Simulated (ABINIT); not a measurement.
# The band structure of AlN

AlN (space group F4̄3m, No. 216), a = 4.368 Å. The bands below were computed with PBE in ABINIT (a plane-wave cutoff of 980 eV). Dots are the computed points. Zero is the top of the valence band.

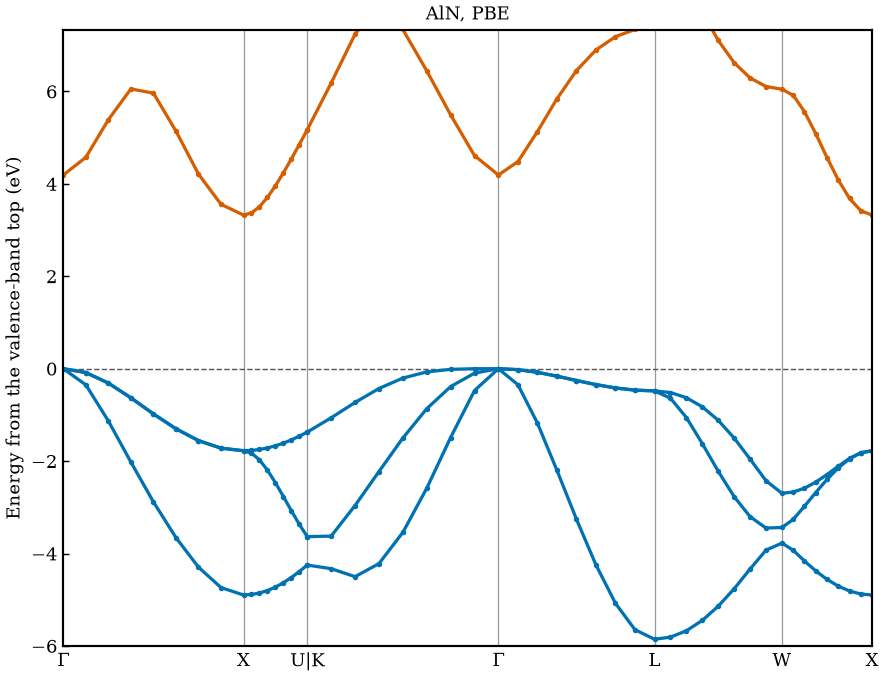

On the lines shown, the highest filled state is at Γ, the lowest empty one at X. That makes an indirect gap of 3.32 eV. Vertical transitions start at 4.19 eV, at Γ. The top valence bands (3 of them) reach down to −5.9 eV. PBE as a rule gives too small a gap, so the measured one is probably larger. AlN normally takes another structure (P6₃mc).

| point | highest filled (eV) | lowest empty (eV) | difference (eV) |
| --- | --- | --- | --- |
| Γ | 0.00 | 4.19 | 4.19 |
| X | −1.78 | 3.32 | 5.10 |
| U | −1.37 | 5.17 | 6.54 |
| K | −1.37 | 5.17 | 6.54 |
| L | −0.48 | 7.39 | 7.87 |
| W | −2.70 | 6.05 | 8.75 |

Some of these levels lie outside the frame of the plot.

Wall times in the study that this comes from, which may hold more runs than are used here (ABINIT, PBE, AlN, 2 atoms, cutoff 36 Ha), all on 4 MPI ranks of Arm Neoverse V2, shared host:

| run | k-mesh | wall time |
| --- | --- | --- |
| SCF | 8×8×8 | 3.5 s |
| bands | – | 3 s |

Each time is that of one step. Some steps read the files of earlier runs, which need not all be listed here.
